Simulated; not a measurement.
**An interface of HfN on NaF**

This session takes NaF and sets out to strain HfN to the base's plane, then build the interface, and read its line-up and energy.

Computed with an electronic-structure code (DFT PBEsol, scalar-relativistic, plane waves, PAW, unless a step's input says otherwise).

5 further runs of the same task are left out: 1 that didn't finish, 4 set aside as unsound or not needed.

### 1 The system as given

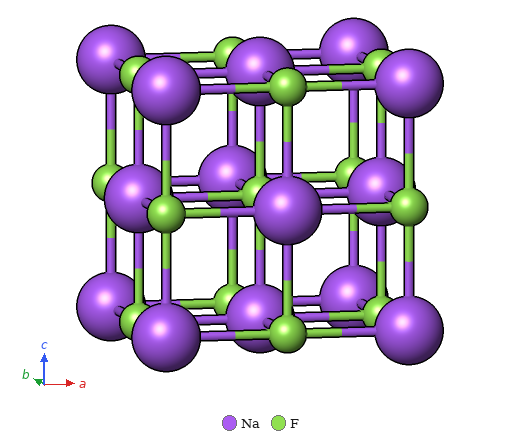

Start, viewed slightly off an axis; sodium purple, fluorine green. Atoms on the faces are drawn again on the opposite ones. The cell drawn here is the conventional one.

As a file:

```xyz
2
Lattice="0.0000 2.3146 2.3146 2.3146 0.0000 2.3146 2.3146 2.3146 0.0000" Properties=species:S:1:pos:R:3 pbc="T T T"
Na    0.0000    0.0000    0.0000
F     2.3146    2.3146    2.3146
```

It is the result of an earlier relaxation at this level (volume 12.40 Å³/atom; gap on the mesh: 6.20 eV).

### 2 The film's bulk: HfN

Relaxed beforehand at this level: -7990.1248 eV/atom, gap on the mesh none (metal).

```xyz
2
Lattice="0.0000 -2.2508 -2.2508 2.2508 0.0000 -2.2508 2.2508 -2.2508 0.0000" Properties=species:S:1:pos:R:3 pbc="T T T"
Hf    0.0000    0.0000    0.0000
N     2.2508   -2.2508   -2.2508
```

### 3 The bulk's band edges

input.yaml reads:

```yaml
crystal:
  lattice:
    - [0.0, 2.3146231015, 2.3146231015]
    - [2.3146231015, 0.0, 2.3146231015]
    - [2.3146231015, 2.3146231015, 0.0]
  atoms:
    - { symbol: Na, position: [0.0, 0.0, 0.0] }
    - { symbol: F, position: [0.5, 0.5, 0.5] }
basis:
  ecutwfc: 420
kpoints:
  mp_grid: { grid: [8, 8, 8] }
  band_path: { path: [VBM, CBM], npoints: 2 }
hamiltonian:
  xc: pbesol
scf:
  occupations: { method: gaussian, width: 0.02 }
output:
  forces: true
  stress: true
  eigenvalues: true
```

On the command line:

```
dft run input.yaml --threads 2 --pin off --max-ram 5120MiB --backend cpu --events-out ev --progress --plain --runs-dir out
```

Output, cut to the lines that bear on the results:

```text
Warning: RAYON_NUM_THREADS=2 ignored (pool sized by the plan → 2); use --threads N
[...]
Pseudopotentials: kind: paw
Pseudopotential: Na, paw, valence charge 9, recommended cutoff 420 eV (normal), Na.paw
Pseudopotential: F, paw, valence charge 7, recommended cutoff 420 eV (normal), F.paw
Functional definition: PBEsol
[...]
Crystal: 2 atoms, lattice volume = 24.801 Å³
Basis set: ecut = 420 eV, 531 PW (Γ), exchange–correlation on 48×48×48 points (8 copies of the dense FFT grid, shifted against one another)
Bands: 12, of which v1, the nominal top of the filled ones, is band 8 counted from 1 (7 counted from 0)
Symmetry: 48 space group operations
Space group: Fm-3m (ITA 225), of the structure as read, at distance tolerance 2.9e-5 Å
[...]
NSCF: frozen V_eff on 2 k-points
NSCF: frozen V_eff on 2 k-points
NSCF: frozen V_eff on 2 k-points
NSCF: frozen V_eff on 3 k-points
SCF converged after 6 iterations
Free energy (F): -2278.922425 eV
[...]
E sigma→0 (E₀):  -2278.922425 eV
Fermi energy:    4.048557 eV
[...]
--- Forces (eV/Å), atoms counted from 1 ---
  atom   1  Na    -0.00000000     0.00000000    -0.00000000
  atom   2  F      0.00000000    -0.00000000    -0.00000000
[...]
--- Stress (GPa, compression-positive) ---
       -0.005259      -0.000000      -0.000000
       -0.000000      -0.005259      -0.000000
       -0.000000       0.000000      -0.005259
  P = ⅓ Tr σ = -0.0053 GPa (-0.053 kbar)
--- Band table (eV; the first three rows and the last of 29) ---
  k-point 0: bands = ["-45.7804", "-18.1002", "-17.8128", "-17.8128", "-17.8128", "0.9496", "0.9496", "0.9496", "7.1475", "19.8037", "19.8037", "19.8037"]
[...]
```

Run time: 0.81 s. Hardware: 2 threads of Intel Xeon Platinum 8488C (Sapphire Rapids), shared host; peak memory 0.32 GiB.

This run fixes the bulk's energy and where its band edges lie against its mean electrostatic potential. Its energy with the smearing taken to zero: -1139.4612 eV/atom.

(Part 1 of 4 ends here.)
